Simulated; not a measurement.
**Run report: Ti12O11, single-point calculation (part 1 of 3)**

The run: single-point calculation of Ti12O11 (slab, 23 atoms in the cell). Method and program: DFT PBE, scalar-relativistic, plane waves, PAW, spin-polarised.

The structure derives from an entry of the Crystallography Open Database. It belongs to a series of runs on one base structure; here: O vacancy. Figures and captions count atoms from 1; the log counts them from 0 in places.

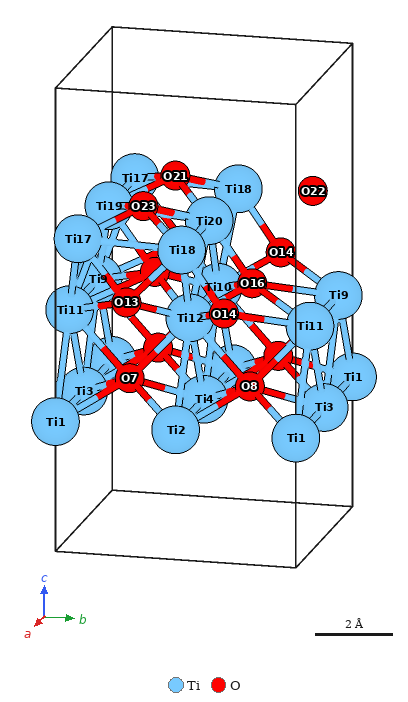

Fig. 1: The structure (ball-and-stick view of the cell of the calculation, with the vacuum cut short, seen slightly off an axis; atoms are numbered from 1 in the order of the input).

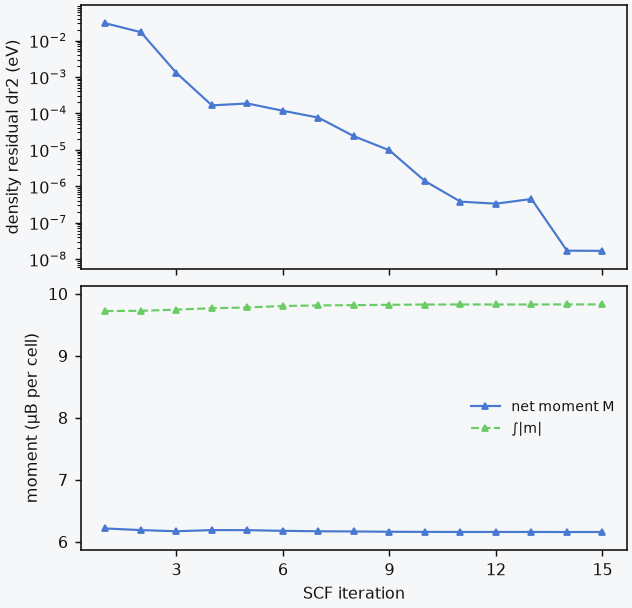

Fig. 2: Convergence of the self-consistent field: density residual dr2 and magnetic moment against the SCF iteration. The residual falls almost steadily, with no more than small rises. The net moment stays at 6.2 μB per cell.

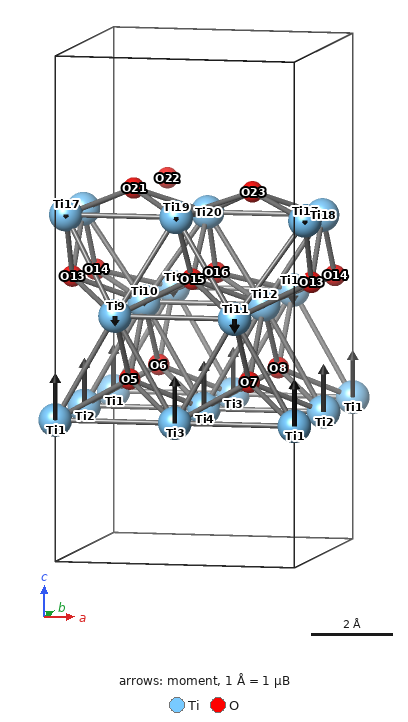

Fig. 3: Magnetic moments of the sites as black arrows (ball-and-stick view of the cell of the calculation, with the vacuum cut short, seen slightly off an axis; atoms are numbered from 1 in the order of the input); small moments hardly show. The run is collinear, so the axis drawn is arbitrary. Site moments: Ti2, Ti4 (1.19 μB); Ti1, Ti3 (1.18 μB); Ti11 (−0.37 μB); Ti9 (−0.26 μB); Ti10 (−0.12 μB); Ti17, Ti19 (−0.11 μB); Ti12 (−0.10 μB). They are counted near the atoms and needn't add up to the moment of the cell.

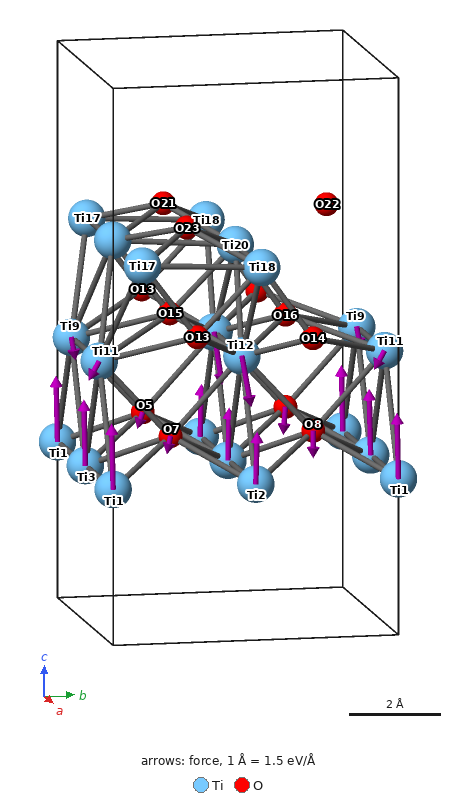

Fig. 4: Forces on the atoms as pink arrows (ball-and-stick view of the cell of the calculation, with the vacuum cut short, seen slightly off an axis; atoms are numbered from 1 in the order of the input); the smallest are left out. The largest act on Ti1, Ti3 (2.24 eV/Å); Ti10 (1.82 eV/Å); Ti2, Ti4 (1.78 eV/Å); Ti12 (1.78 eV/Å), among others. The geometry is not a stationary point of this energy.

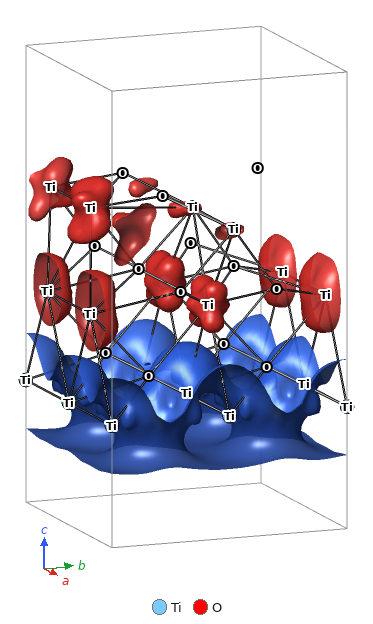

Fig. 5: Isosurfaces of the spin density (up minus down) at +0.04 (blue) and −0.04 e/Å³ (red), seen slightly off an axis. Sticks mark near contacts. The spin density sits on Ti: +1.2 μB (×4) and −0.4 μB in one cell of 23 atoms: ferrimagnetic. The cell of the calculation (23 atoms) carries 6.2 μB net. The fields are those of the smooth PAW valence density.

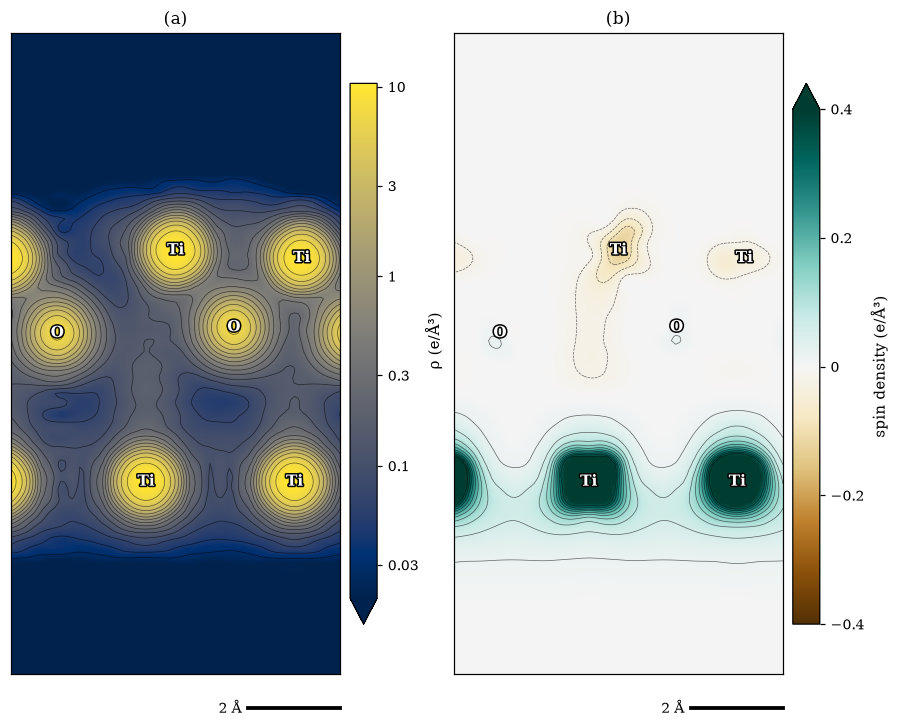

Fig. 6: (a) valence charge density (pseudo); (b) magnetisation density (up minus down) on the (100) plane of the calculation cell, a cut from vacuum to vacuum. The section cuts through Ti and O sites. Ti–O (2.10 Å): ρ is about 0.46 e/Å³ halfway. Ti–O (2.10 Å): ρ at the midpoint is about 0.46 e/Å³. Ti–Ti (2.76 Å): the density is about 0.23 e/Å³ at the midpoint. The density dies away to nearly zero in the vacuum. The spin density sits on Ti: +1.2 μB (×4) and −0.4 μB in one cell of 23 atoms: ferrimagnetic. The cell of the calculation (23 atoms) carries 6.2 μB net.

The input that produced these results follows, with the program's output.

## Input
```yaml
crystal:
  lattice:
    - [6.0619974, 0.0, 0.0]
    - [0.0, 6.4754, 0.0]
    - [0.0, 0.0, 24.1248178876]
  atoms:
    - { symbol: Ti, position: [0.0, 0.0, 0.3730598109], spin: 1.3 }
    - { symbol: Ti, position: [0.0, 0.5, 0.3730598109], spin: 1.32 }
    - { symbol: Ti, position: [0.5, 0.0, 0.3730598109], spin: 1.3 }
    - { symbol: Ti, position: [0.5, 0.5, 0.3730598109], spin: 1.32 }
    - { symbol: O, position: [0.25, 0.25, 0.4093284407] }
    - { symbol: O, position: [0.25, 0.75, 0.4093284407] }
    - { symbol: O, position: [0.75, 0.25, 0.4093284407] }
    - { symbol: O, position: [0.75, 0.75, 0.4093284407] }
    - { symbol: Ti, position: [0.25, 0.0, 0.4818656901], spin: -0.26 }
    - { symbol: Ti, position: [0.25, 0.5, 0.4818656901], spin: -0.12 }
    - { symbol: Ti, position: [0.75, 0.0, 0.4818656901], spin: -0.39 }
    - { symbol: Ti, position: [0.75, 0.5, 0.4818656901] }
    - { symbol: O, position: [-0.0005324129, 0.2950504095, 0.5126104228] }
    - { symbol: O, position: [-0.0015465481, 0.7007339375, 0.5075438489] }
    - { symbol: O, position: [0.5007738521, 0.2955523721, 0.5126280403] }
    - { symbol: O, position: [0.5015670103, 0.701047492, 0.5073868597] }
    - { symbol: Ti, position: [0.0202329709, 0.0987268015, 0.5820567966] }
    - { symbol: Ti, position: [-0.0098284319, 0.5224571711, 0.5751792955] }
    - { symbol: Ti, position: [0.4814982407, 0.0997893722, 0.5821220335] }
    - { symbol: Ti, position: [0.5094850977, 0.5237094911, 0.5751402844] }
    - { symbol: O, position: [0.2499680536, 0.3218382461, 0.6042474249] }
    - { symbol: O, position: [0.2511566723, 0.8938545295, 0.5976820373] }
    - { symbol: O, position: [0.7500451261, 0.306772259, 0.6040023084] }
basis:
  ecutwfc: 420.0
  fft_grid_basis: typed
kpoints:
  mp_grid: { grid: [10, 9, 1] }
hamiltonian:
  xc: pbe
  pseudopotentials: { kind: paw }
scf:
  occupations: { method: gaussian, width: 0.05 }
output:
  forces: true
  eigenvalues: true
  populations: true
  band_densities:
    - { e_range: [-2.0, -1.0] }
    - { e_range: [-1.0, -0.5] }
    - { e_range: [-0.5, -0.25] }
    - { e_range: [-0.25, 0.0] }
    - { e_range: [0.0, 0.25] }
    - { e_range: [0.25, 0.5] }
    - { e_range: [0.5, 1.0] }
    - { e_range: [1.0, 1.5] }
  band_residual_tolerance: 1.0e-05
  write_potential: true
  elf: true
  write_density: true
  volumetric_format: npy
efield:
  axis: 3
  dipole_correction: true
  ramp_width: 0.04
magnetization:
  spin_polarized: true
checkpoint:
  read: start.run
  write: ck
  compress: false
  write_wavefunctions: false
  write_every: 100000
```

Launched with:
```bash
dft run input.yaml --threads 4 --pin off --max-ram 8847MiB --backend cpu --events-out ev --progress --plain --runs-dir out
```

## What the program printed
```
Warning: checkpoint.read: spin seed differs: saved 2a770aa1bb69…, current 9c2a29f7159f…; the loaded state replaces the seed-built initial guess (but the starting_ns of a DFT+U solve that opens without the state's occupation matrices), so the run may converge into the producing seed's basin, or, where the symmetry group that follows from this deck's starting moments and starting_ns does not hold the saved magnetisation, lose that magnetisation at its first build. Where atoms have moved since the state was saved, this difference can also decide whether moments are moved with them. A self-consistent run of this deck without the state starts from its starting moments and, under a DFT+U term, its starting_ns
Engine: dft, aarch64-unknown-linux-gnu
Pseudopotentials: kind: paw
Pseudopotential: Ti, paw, valence charge 12, recommended cutoff 420 eV (normal), Ti.paw
Pseudopotential: O, paw, valence charge 6, recommended cutoff 420 eV (normal), O.paw
Functional definition: PBE
  parameter kappa = 0.804
  parameter beta = 0.06672455060314922
  exchange = pbe_x(kappa = kappa, mu = beta*pi^2/3)
  correlation = pbe_c(beta = beta)
Crystal: 23 atoms, lattice volume = 946.992 Å³
Basis set: ecut = 420 eV, 18425 PW (Γ), exchange–correlation on 90×90×324 points (8 copies of the dense FFT grid, shifted against one another)
Bands: 132, of which v1, the nominal top of the filled ones, is band 105 counted from 1 (104 counted from 0)
Symmetry: 1 space group operations
k-points: 46 of 90 (time reversal used)
Non-local potential: Ti, projectors of the file, l = 0: 3, l = 1: 2, l = 2: 3, l = 3: 1
Non-local potential: O, projectors of the file, l = 0: 2, l = 1: 2, l = 2: 1
PAW form: soft (Blöchl's): semilocal exchange-correlation on the pseudo side does not see the compensation charge
PAW one-centre angular grid: Ti, 590 points (default); XC on 64 Gauss nodes
PAW one-centre angular grid: O, 110 points (default); XC on 64 Gauss nodes
Initial density: read from a saved state, or passed on in memory by an earlier SCF of this step, an earlier step, the calling program or the single point that the run made first
Stability of the state it starts from, as read at its close in the collinear treatment: not read negative (Ritz values of 1 − χ₀K, real part plus size of imaginary part, from 0.23 to 0.32, by its mixing steps under no symmetry); its run was given moments
Starting moments: Σ|m| = 6.01 μB on 7 of 23 sites; this step starts from the density that it was given
Initial wavefunctions: pseudopotential atomic-orbital guess
Functional: x = pbe(κ = 0.804, μ = 0.2195149727645171), c = pbe(β = 0.06672455060314922)
iter 1 solved again at ethr=9.91e-6 eV; its pass at ethr=3.10e-3 eV (dr2=2.08e-2 eV) is discarded
```

The run behind this (23 atoms in its input) needed 31 min (wall time) on 4 threads of Arm Neoverse V1, with a peak memory of 7.8 GiB. The host was shared, and the program was a development build.
